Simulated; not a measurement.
# How far exchange reaches in Co

Cobalt (Co) (space group P6₃/mmc, No. 194), with a = 2.507 Å and c = 4.070 Å. The couplings belong to the ferromagnetic state, computed with PBE (a plane-wave cutoff of 420 eV and 14 × 14 × 8 k-points); the moments are 1.70 μB on Co, counted near the atoms alone. They come from small turns of the moments, whose directions were held while everything else could respond. Energies follow E = −Σ J(ij) e(i)·e(j) over all i ≠ j (each pair enters twice) with unit vectors e; J > 0 favours parallel moments.

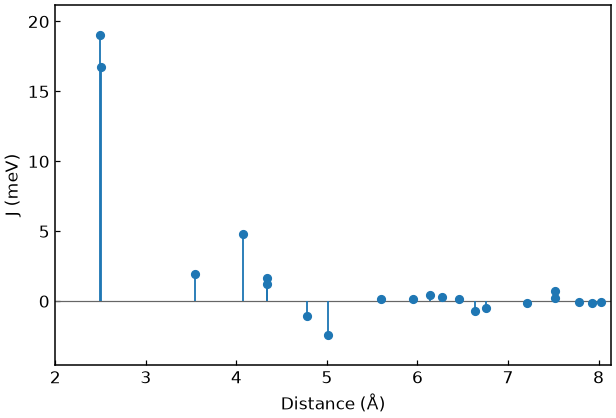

The strongest coupling, 19.1 meV, joins Co–Co pairs 2.50 Å apart (6 neighbours) and favours parallel moments. The next strongest, 16.7 meV at 2.51 Å, also favours parallel moments. No pair farther apart than 5.01 Å has more than a tenth of the largest coupling. Not all pairs are satisfied: 15 % of the summed |J| works against the order that the crystal takes in this run. As a check, another collinear order lies 119.5 meV a magnetic atom higher in a self-consistent run, and 134.7 meV by the couplings. In experiment too, the crystal is a ferromagnet.

What the underlying runs cost (PBE, spin-polarised, Co, cutoff 420 eV), all on 4 threads of Intel Xeon Platinum 8581C at 2.10GHz (Emerald Rapids), shared host:

| run | atoms | k-mesh | wall time |
| --- | --- | --- | --- |
| SCF | 4 | 14×14×4 | 2.4 s |
| SCF, exchange couplings and bands, from a saved state | 2 | 14×14×8 | 2.5 min |

Each time is that of one step. Some steps read the files of earlier runs, which need not all be listed here.
